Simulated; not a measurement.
**Magnetic state of CrB from several starts**

Wanted: the moments of CrB and the energy of each order that was tried.

Main program and level: unnamed code; LDA; plane-wave spin-polarised DFT, collinear, default PAW files, self-consistent single point.

## (1) Set-up

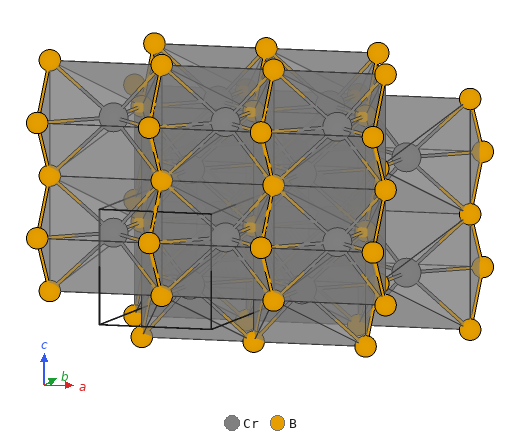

Start, viewed slightly off an axis; chromium grey, boron orange. 2×1×2 cells are drawn. This picture shows the conventional cell, with its axes. Some periodic images of atoms are drawn too.

## (2) Start 1: ferro ++

The density is converged from the given moments; the state reached depends on that start.

All moments start parallel, the simplest order.

Input file input.yaml:

```yaml
crystal:
  lattice:
    - [1.4845, -3.929, 0.0]
    - [1.4845, 3.929, 0.0]
    - [0.0, 0.0, 2.932]
  atoms:
    - { symbol: Cr, position: [0.8555, 0.1445, 0.25], spin: 2.5 }
    - { symbol: Cr, position: [0.1445, 0.8555, 0.75], spin: 2.5 }
    - { symbol: B, position: [0.565, 0.435, 0.25] }
    - { symbol: B, position: [0.435, 0.565, 0.75] }
magnetization:
  spin_polarized: true
kpoints:
  mp_grid: { grid: [16, 16, 16] }
hamiltonian:
  xc: lda
scf:
  occupations: { method: fermi_dirac, width: 0.05 }
  lower_state_search: "off"
checkpoint:
  write: ground.run
  compress: false
  write_wavefunctions: false
  write_every: 100000
```

The run is started by

```
$ dft run input.yaml --threads 2 --pin off --max-ram 5120MiB --backend cpu --events-out ev --progress --plain --runs-dir out
```

Numbers of over 12 decimals in the logs are rounded to 6 here.

The log of the run:

```text
Engine: dft, aarch64-unknown-linux-gnu
Pseudopotentials: kind: paw
Pseudopotential: Cr, paw, valence charge 14, recommended cutoff 420 eV (normal), Cr.paw
Pseudopotential: B, paw, valence charge 3, recommended cutoff 420 eV (normal), B.paw
Functional definition: SPW92
  exchange = slater_x
  correlation = pw_c
Crystal: 4 atoms, lattice volume = 34.202 Å³
Basis set: ecut = 420 eV, 637 PW (Γ)
Bands: 24, of which v1, the nominal top of the filled ones, is band 17 counted from 1 (16 counted from 0)
Symmetry: 8 space group operations
Space group: Cmcm (ITA 63), of the structure as read, at distance tolerance 3.2e-5 Å
Magnetic group: BNS 63.457 (UNI 555), of the structure as read, at distance tolerance 3.2e-5 Å
k-points: 657 of 4096
Non-local potential: Cr, projectors of the file, l = 0: 3, l = 1: 2, l = 2: 3, l = 3: 1
Non-local potential: B, projectors of the file, l = 0: 2, l = 1: 2, l = 2: 1
PAW form: soft (Blöchl's): semilocal exchange-correlation on the pseudo side does not see the compensation charge
PAW frozen core: Cr, regenerated for the run's functional, and the local potential with it (the file was generated under x = pbe(κ = 0.804, μ = 0.219515), c = pbe(β = 0.066725))
PAW frozen core: B, regenerated for the run's functional, and the local potential with it (the file was generated under x = pbe(κ = 0.804, μ = 0.219515), c = pbe(β = 0.066725))
PAW one-centre angular grid: Cr, 590 points (default); XC on 64 Gauss nodes
PAW one-centre angular grid: B, 110 points (default); XC on 64 Gauss nodes
Initial density: superposition of atomic densities (chi_scale 0.1, normalization cell)
Starting moments: Σ|m| = 5 μB on 2 of 4 sites
Initial wavefunctions: pseudopotential atomic-orbital guess
Functional: x = slater, c = lda
SCF iter   1: F=—  HF=-6955.529898 eV  |F-HF|=—  |Δ(HF+E_count)|=         —  Δρ=2.94e-1 (↑2.94e-1 ↓7.88e-2)  dr2=4.20e1  dr2_m=6.46e0  M=1.617 μB ∫|m|=1.784 μB  β_m=0.30  ethr=3.10e-3  ⟨swp⟩=5.0  Hψ=115630  notcnv=0
preconditioner: auto → Kerker (q_TF=auto, 2.726 Å⁻¹)  [metal: Δε(μ)=0.001 eV  Ē_g=8.985 eV  σ=0.050 eV  W_gap=0.01  n_scr=12 (ndim 8)  ℏωp=26.9 eV  f_vac=0.000  D(μ)=2.23/eV (n_scr^D=26)]
spin=Collinear: Kerker preconditioning applied to the charge; magnetization (m = ρ↑ − ρ↓) channel mixes plain (no charge-response kernel on spin).
SCF iter   2: F=—  HF=-6948.661769 eV  |F-HF|=—  |Δ(HF+E_count)|=    6.87e0  Δρ=1.36e-1 (↑1.36e-1 ↓5.83e-2)  dr2=6.88e0  dr2_m=2.34e0  M=1.818 μB ∫|m|=2.041 μB  β_m=0.30  ethr=3.10e-3  ⟨swp⟩=3.0  Hψ=79718  notcnv=0  defer=1198
SCF iter   3: F=—  HF=-6947.506041 eV  |F-HF|=—  |Δ(HF+E_count)|=    1.16e0  Δρ=7.00e-2 (↑5.05e-2 ↓7.00e-2)  dr2=2.77e-1  dr2_m=1.02e0  M=1.822 μB ∫|m|=2.079 μB  β_m=0.30  ethr=3.10e-3  ⟨swp⟩=2.8  Hψ=67193  notcnv=0  defer=1095
SCF iter   4: F=—  HF=-6947.572968 eV  |F-HF|=—  |Δ(HF+E_count)|=   6.69e-2  Δρ=6.80e-2 (↑6.80e-2 ↓4.09e-2)  dr2=2.93e-1  dr2_m=9.18e-1  M=1.527 μB ∫|m|=1.753 μB  β_m=0.30  ethr=8.15e-4  ⟨swp⟩=3.0  Hψ=73481  notcnv=0  defer=1027
SCF iter   5: F=—  HF=-6947.575141 eV  |F-HF|=—  |Δ(HF+E_count)|=   2.17e-3  Δρ=4.46e-2 (↑4.02e-2 ↓4.46e-2)  dr2=1.54e-2  dr2_m=5.61e-1  M=1.412 μB ∫|m|=1.632 μB  β_m=0.30  ethr=8.15e-4  ⟨swp⟩=2.9  Hψ=57082  notcnv=0  defer=1025
SCF iter   6: F=—  HF=-6947.633744 eV  |F-HF|=—  |Δ(HF+E_count)|=   5.86e-2  Δρ=3.78e-2 (↑3.78e-2 ↓3.50e-2)  dr2=3.97e-3  dr2_m=4.14e-1  M=1.265 μB ∫|m|=1.466 μB  β_m=0.30  ethr=4.54e-5  ⟨swp⟩=2.7  Hψ=63203  notcnv=0  defer=838
SCF iter   7: F=—  HF=-6947.675766 eV  |F-HF|=—  |Δ(HF+E_count)|=   4.20e-2  Δρ=3.10e-2 (↑3.10e-2 ↓3.08e-2)  dr2=1.93e-4  dr2_m=2.99e-1  M=1.145 μB ∫|m|=1.329 μB  β_m=0.30  ethr=1.17e-5  ⟨swp⟩=2.5  Hψ=53991  notcnv=0  defer=838
SCF iter   8: F=—  HF=-6947.709128 eV  |F-HF|=—  |Δ(HF+E_count)|=   3.34e-2  Δρ=2.71e-2 (↑2.71e-2 ↓2.66e-2)  dr2=1.23e-4  dr2_m=2.26e-1  M=1.031 μB ∫|m|=1.199 μB  β_m=0.30  ethr=5.69e-7  ⟨swp⟩=2.6  Hψ=62562  notcnv=0  defer=838
SCF iter   9: F=—  HF=-6947.733851 eV  |F-HF|=—  |Δ(HF+E_count)|=   2.47e-2  Δρ=2.39e-2 (↑2.39e-2 ↓2.33e-2)  dr2=1.55e-4  dr2_m=1.75e-1  M=0.925 μB ∫|m|=1.079 μB  β_m=0.30  ethr=3.62e-7  ⟨swp⟩=2.5  Hψ=55349  notcnv=0  defer=838
Mixer restart at iter 9: flushing history
spin-set hold released at iteration 9 (site moments contracting): the magnetisation degrees of freedom join the quasi-Newton model from the next iteration; the mixer history was flushed
[...]
SCF iter  11: F=—  HF=-6947.803003 eV  |F-HF|=—  |Δ(HF+E_count)|=   4.97e-2  Δρ=1.29e-2 (↑1.22e-2 ↓1.29e-2)  dr2=2.61e-4  dr2_m=4.91e-2  M=0.499 μB ∫|m|=0.590 μB  β_m=0.60  ethr=3.62e-7  ⟨swp⟩=3.0  Hψ=70602  notcnv=0  defer=838
SCF iter  12: F=—  HF=-6947.831842 eV  |F-HF|=—  |Δ(HF+E_count)|=   2.88e-2  Δρ=1.29e-3 (↑1.05e-3 ↓1.29e-3)  dr2=1.53e-4  dr2_m=3.49e-4  M=0.024 μB ∫|m|=0.036 μB  β_m=0.68  ethr=3.62e-7  ⟨swp⟩=3.2  Hψ=75379  notcnv=0  defer=747
SCF iter  13: F=—  HF=-6947.832090 eV  |F-HF|=—  |Δ(HF+E_count)|=   2.48e-4  Δρ=7.14e-4 (↑5.04e-4 ↓7.14e-4)  dr2=1.05e-4  dr2_m=8.86e-5  M=0.017 μB ∫|m|=0.023 μB  β_m=0.80  ethr=3.62e-7  ⟨swp⟩=2.7  Hψ=65156  notcnv=0  defer=76
SCF iter  14: F=—  HF=-6947.832195 eV  |F-HF|=—  |Δ(HF+E_count)|=   1.05e-4  Δρ=3.80e-4 (↑3.80e-4 ↓2.16e-4)  dr2=9.85e-5  dr2_m=2.78e-6  M=0.004 μB ∫|m|=0.004 μB  β_m=0.70  ethr=3.10e-7  ⟨swp⟩=2.0  Hψ=54362  notcnv=0  defer=76
SCF iter  15: F=—  HF=-6947.832174 eV  |F-HF|=—  |Δ(HF+E_count)|=   2.07e-5  Δρ=7.39e-5 (↑7.39e-5 ↓3.59e-5)  dr2=2.58e-6  dr2_m=3.59e-7  M=0.001 μB ∫|m|=0.001 μB  β_m=0.75  ethr=2.90e-7  ⟨swp⟩=2.2  Hψ=38767  notcnv=0  defer=76
iter 16 did not close the SCF: its close was put off for a magnetic moment that had not settled (scf_convergence_deferred on its scf_iter line)
SCF iter  16: F=-6947.832174 eV  HF=-6947.832174 eV  |F-HF|=7.16e-8  |Δ(HF+E_count)|=   1.66e-7  Δρ=1.29e-5 (↑1.29e-5 ↓9.18e-6)  dr2=8.71e-8  dr2_m=1.34e-8  M=0.000 μB ∫|m|=0.000 μB  β_m=0.81  ethr=2.94e-10  ⟨swp⟩=2.4  Hψ=84030  notcnv=0
iter 17 did not close the SCF: its close was put off for a magnetic moment that had not settled (scf_convergence_deferred on its scf_iter line)
SCF iter  17: F=-6947.832174 eV  HF=-6947.832174 eV  |F-HF|=1.89e-9  |Δ(HF+E_count)|=   2.91e-9  Δρ=2.47e-6 (↑2.47e-6 ↓1.52e-6)  dr2=3.37e-9  dr2_m=3.76e-10  M=-0.000 μB ∫|m|=0.000 μB  β_m=0.91  ethr=2.56e-10  ⟨swp⟩=1.0  Hψ=90290  notcnv=0
SCF iter  18: F=-6947.832174 eV  HF=-6947.832174 eV  |F-HF|=4.85e-10  |Δ(HF+E_count)|=  3.85e-10  Δρ=6.95e-7 (↑6.95e-7 ↓6.58e-7)  dr2=4.76e-10  dr2_m=1.44e-11  M=0.000 μB ∫|m|=0.000 μB  ethr=9.91e-12  ⟨swp⟩=1.0  Hψ=71205  notcnv=0
WARN: the starting moments were not kept: the SCF closed with an absolute magnetisation of 3.2e-6 μB, where they sum to 5 μB in size (2 sites). That is at most 0.1 of that sum. Measured as dr2_m measures the in/out step, that magnetisation stands 3.0e-12 eV from none, at or under the dr2_threshold of 1.0e-7 eV: it is no larger than a step whose dr2_m would equal this threshold. The system may hold no moment; this SCF [...]
SCF 1 converged in 18 iterations: F = -6947.832174 eV  dr2 = 4.76e-10
  greatest PAW one-centre occupation: 1.000 electrons in one spin orbital (limit 2), on the Cr atom at site 1 (counted from 0), in its partial waves of l = 0
SCF converged after 18 iterations
Magnetization: 0.0000 μB (17.0000 up, 17.0000 down)
Absolute magnetization: 0.0000 μB (∫|ρ↑−ρ↓|, with the PAW one-centre terms)
Spin contamination: 0.0000 ħ² per cell (⟨S²⟩ above its minimum at these occupations)
Per-site moments (μB) at R_I (Å): [(7.30774618975306e-7, 0.898375), (7.307746188841085e-7, 0.898375), (2.315268564157099e-7, 0.737060), (2.3152685640562027e-7, 0.737060)]
Free energy (F): -6947.832174 eV
Harris-Foulkes:  -6947.832174 eV  (|F-HF|=4.85e-10)
Internal energy: -6947.808121 eV  (E = F + TS)
E sigma→0 (E₀):  -6947.820148 eV
Entropy (-TS):   -0.024053 eV (-6.013 meV/atom)
Fermi energy:    17.403862 eV
--- Per-component energies (eV) ---
  E_band       = -287.113741
  E_kinetic    = 788.217728
  E_local      = -2684.066833  (includes V_loc(G=0)·N_el)
  E_nonlocal   = 188.471945
  E_hartree    = 1170.655902
  E_xc         = -344.561418
  E_vxc        = -436.126455  (∫ρ·V_xc dr)
  E_paw        = -2426.047157  (= ΣΔE_a)
  E_vpaw       = -484.921254  (= ΣTr[D̂ρ^β])
  E_aug_tail   = 0.000704  (compensation charges beyond the density's cutoff)
  E_ewald      = -3641.300909
  E_core_change = 0.821918  (= ΣΔE_core)
  E_smearing   = -0.024053  (= −TS)
  E_closure    = 0.000000  (closes the sum)
  Σ components = -6947.832174   (vs F -6947.832174, Δ=0.00e0)
```

It took 58 s on 2 threads of Arm Neoverse V1, shared host; peak memory 0.93 GiB.

The site moment vanishes on all atoms.

The run ends non-magnetic by the rule used here (no moment over 0.15 μB; the largest is 0.000).

## (3) Start 2: antiferro q=(0,1/2,1/2) +−+−

Wavevectors q are in fractions of the reciprocal vectors of the first cell as typed.

Now an order with opposed moments, at the same cutoff and smearing.

This order needs a doubled cell of 8 atoms.

input.yaml, the sections that differ from step 2:

```yaml
crystal:
  lattice:
    - [1.4845, -3.929, 0.0]
    - [2.969, 7.858, 0.0]
    - [1.4845, 3.929, 2.932]
  atoms:
    - { symbol: Cr, position: [0.8555, 0.94725, 0.25], spin: 2.5 }
    - { symbol: Cr, position: [0.8555, 0.44725, 0.25], spin: -2.5 }
    - { symbol: Cr, position: [0.1445, 0.05275, 0.75], spin: 2.5 }
    - { symbol: Cr, position: [0.1445, 0.55275, 0.75], spin: -2.5 }
    - { symbol: B, position: [0.565, 0.0925, 0.25] }
    - { symbol: B, position: [0.565, 0.5925, 0.25] }
    - { symbol: B, position: [0.435, 0.9075, 0.75] }
    - { symbol: B, position: [0.435, 0.4075, 0.75] }
kpoints:
  mp_grid: { grid: [16, 8, 16] }
output:
  write_density: true
  write_potential: true
  elf: true
  volumetric_format: npy
# magnetization, hamiltonian, scf, checkpoint: as in step 2
```

The log of the run:

```text
[...]
Crystal: 8 atoms, lattice volume = 68.405 Å³
Basis set: ecut = 420 eV, 1297 PW (Γ)
Bands: 47, of which v1, the nominal top of the filled ones, is band 34 counted from 1 (33 counted from 0)
Symmetry: 2 space group operations
[...]
k-points: 1028 of 2048
[...]
Starting moments: Σ|m| = 10 μB on 4 of 8 sites
Starting magnetic order: antiferromagnet; a translation exchanges its spin sublattices: spin-degenerate at every k-point
[...]
SCF iter   1: F=—  HF=-13911.439788 eV  |F-HF|=—  |Δ(HF+E_count)|=         —  Δρ=2.10e-1 (↑2.10e-1 ↓2.10e-1)  dr2=8.36e1  dr2_m=1.16e1  M=0.000 μB ∫|m|=3.909 μB  β_m=0.30  ethr=3.10e-3  ⟨swp⟩=5.9  Hψ=169396  notcnv=0  defer=394
[...]
SCF iter  20: F=-13895.664349 eV  HF=-13895.664349 eV  |F-HF|=6.00e-11  |Δ(HF+E_count)|=  1.78e-10  Δρ=1.95e-7 (↑1.95e-7 ↓1.95e-7)  dr2=7.18e-11  dr2_m=3.26e-12  M=0.000 μB ∫|m|=0.000 μB  ethr=1.00e-12  ⟨swp⟩=1.0  Hψ=134494  notcnv=0
[...]
SCF 1 converged in 20 iterations: F = -13895.664349 eV  dr2 = 7.18e-11
[...]
SCF converged after 20 iterations
Magnetization: 0.0000 μB (34.0000 up, 34.0000 down)
Absolute magnetization: 0.0000 μB (∫|ρ↑−ρ↓|, with the PAW one-centre terms)
[...]
Per-site moments (μB) at R_I (Å): [(-1.1771559544786655e-6, 0.898375), (1.1771559544786651e-6, 0.898375), (-1.1771559545097207e-6, 0.898375), (1.1771559545097207e-6, 0.898375), (-2.013813298873804e-9, 0.737060), (2.013813298873697e-9, 0.737060), (-2.013813297442345e-9, 0.737060), (2.0138132974424505e-9, 0.737060)]
Free energy (F): -13895.664349 eV
[...]
Internal energy: -13895.616242 eV  (E = F + TS)
E sigma→0 (E₀):  -13895.640296 eV
Entropy (-TS):   -0.048107 eV (-6.013 meV/atom)
Fermi energy:    17.403875 eV
[...]
--- Band table (eV; the first three rows and the last of 2056) ---
  k-point 0 ↑: bands = [... 30 lower, 15.6419, 16.6193, 17.1422, 17.2503, 17.7531, 17.9855, 18.2593, 18.2593, ... 9 higher]
  k-point 1 ↑: bands = [... 30 lower, 15.5944, 16.5003, 17.1944, 17.2583, 17.7689, 17.9834, 18.2345, 18.2685, ... 9 higher]
  k-point 2 ↑: bands = [... 30 lower, 15.4554, 16.1857, 17.2973, 17.3381, 17.8142, 17.9813, 18.0052, 18.2365, ... 9 higher]
  k-point 1027 ↓: bands = [... 30 lower, 15.8157, 15.8157, 16.7880, 16.7880, 17.5992, 17.5992, 18.1160, 18.1160, ... 9 higher]
```

Run time: 5.2 min. Hardware: 2 threads; peak memory 3.3 GiB.

The site moment vanishes on all atoms.

The run ends non-magnetic by the rule used here (no moment over 0.15 μB; the largest is 0.000).

## (4) Summary of results

| Item | Value |
| --- | --- |
| lowest state found | non-magnetic |
| starts that kept a moment | 0 of 2 |

None of the 2 starts keeps a moment, so these runs find no magnetism at this level; orders in larger cells may still exist. The runs' energies spread over under 0.001 meV an atom.

**Limits.** Only free energies at a smearing of 0.05 eV are compared; with states at the Fermi level the differences shift at zero width. Only 1 distinct end states were reached, which is no proof of the ground state: further patterns and wavevectors are not in the ranking. The cell is a database entry; whether it is the phase that this substance takes at low temperature was not checked, so the results belong to this structure alone. The program's own search for lower states was off in the run that this rests on.

[Logs and program files are shortened in this print: banners, set-up blocks, solver, clock and traceback lines can be left out without a mark of their own.]

[Logs are printed without paths, hosts, clocks, repeated set-up lines and the standing remarks that a program may print on its own settings, such as how far it seeks lower states.]

[Hosts, paths, dates, database ids (printed as entryN), source tags and the programs' standing remarks are cut or masked in the printed files.]

[Where a cell is said to come from a database of computed structures, the database is the Materials Project.]
